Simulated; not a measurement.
## Spin Hall response of MnIr

Aim: the intrinsic spin Hall conductivity of MnIr and its change with filling.

Main program and level: unnamed code; LDA, plane waves, spinors with spin–orbit coupling; Wannier interpolation.

### Step 1. The starting structure

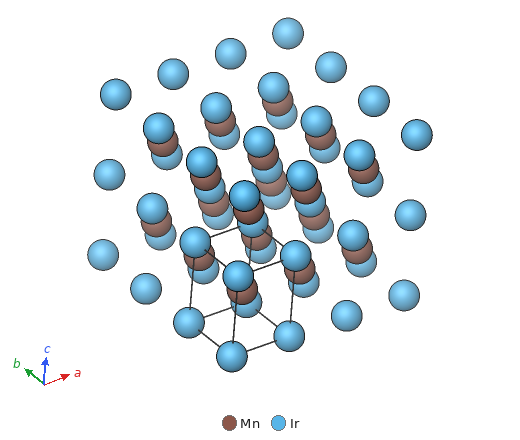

The cell as given, from a free direction (manganese brown, iridium blue). 3×3×2 cells are drawn. Some periodic images of atoms are drawn too.

The cell is taken from the Crystallography Open Database. 

### Step 2. The state with spin–orbit coupling

Without spin–orbit coupling the anomalous Hall conductivity of a collinear magnet vanishes, so the run uses two-component states. It also sets the energy scale for the windows of the Wannier step. With the coupling on, the direction of the moments lowers the symmetry and decides which components may be finite. A path through the zone is solved too, as a test for the model.

Starting order: parallel moments, majority spin along (0.00, 0.00, 1.00).

Contents of input.yaml:

```yaml
crystal:
  lattice:
    - [2.7258966415, 0.0, 0.0]
    - [0.0, 2.7258966415, 0.0]
    - [0.0, 0.0, 3.643]
  atoms:
    - { symbol: Mn, position: [0.5, 0.5, 0.5], spin: 3.5, spin_axis: [0.0, 0.0, 1.0] }
    - { symbol: Ir, position: [0.0, 0.0, 0.0] }
kpoints:
  mp_grid: { grid: [8, 8, 6] }
  band_path:
    path:
      - [0.0, 0.0, 0.0]
      - [0.0, 0.5, 0.0]
      - [0.5, 0.5, 0.0]
      - [0.0, 0.0, 0.0]
      - [0.0, 0.0, 0.5]
      - [0.0, 0.5, 0.5]
    npoints: 15
scf:
  occupations: { method: fermi_dirac, width: 0.05 }
  n_extra_bands: 22
  max_iter: 120
hamiltonian:
  xc: lda
  pseudopotentials: { kind: nc_fr }
magnetization:
  noncollinear: true
  spin_orbit: true
basis:
  ecutwfc: 1040.0
output:
  write_bands: true
  eigenvalues: true
checkpoint:
  write: ck
```

Run with:

```bash
$ dft run input.yaml --threads 2 --pin off --max-ram 5120MiB --backend cpu --events-out ev --progress --plain --runs-dir out
```

Log:

```text
Error: no pseudopotential record for Mn at <dir> Nothing was run.
  By this build's list the table `kind: nc_fr`, `accuracy: standard` of `hamiltonian.pseudopotentials` has no Mn in this build's library.
Fix: name a record of your own for Mn alone.
  For LDA this build's library has no other record for Mn that a `kind: nc_fr` deck can take. What follows is what a deck of another `kind` or functional would find; either is another calculation.
  For LDA it has Mn in tables that a scalar-relativistic kind selects in `hamiltonian.pseudopotentials`:
    kind: nc       accuracy: standard or stringent
    kind: paw      source: jth
  For PBE (`xc_functional: pbe` under `hamiltonian.pseudopotentials`) it has Mn under
    kind: nc_fr    accuracy: standard or stringent
    kind: paw_fr   source: dft (records made by j only under `magnetization.spin_orbit: true`) (the limits of `source: dft`: that key's Limitations)
  For PBEsol (`xc_functional: pbesol` under `hamiltonian.pseudopotentials`) it has Mn under
    kind: nc_fr    accuracy: standard or stringent
  To change Mn alone, name a record of the deck's `kind` under `hamiltonian.pseudopotentials.paw`, as `Mn: <path>` (`python -m dft.pseudopotential add <file.upf> <file.paw>` makes one from a UPF file).
  `python` is the interpreter of the environment that holds the engine's wheel, or a checkout's `.venv/bin/python`.
```

The job ended after 0.04 s (2 threads of Intel Xeon Platinum 8259CL at 2.50GHz (Skylake/Cascade Lake), shared host; peak memory 0.089 GiB).

The run ended with an error.

The program's message: “Error: no pseudopotential record for Mn at <dir> Nothing was run.”

### Step 3. Results

```yaml
hall_conductivities: none obtained
```

The self-consistent run ended with an error, so no Wannier model was built.

[Logs and program files are shortened in this print: banners, set-up blocks, solver, clock and traceback lines can be left out without a mark of their own.]

[Logs are printed without paths, hosts, clocks, repeated set-up lines and the standing remarks that a program may print on its own settings, such as how far it seeks lower states.]

[Hosts, paths, dates, database ids (printed as entryN), source tags and the programs' standing remarks are cut or masked in the printed files.]

[Where a cell is said to come from a database of computed structures, the database is the Materials Project.]

[Lattice constants of own cells that a recipe calls measured were typed without a cited source.]
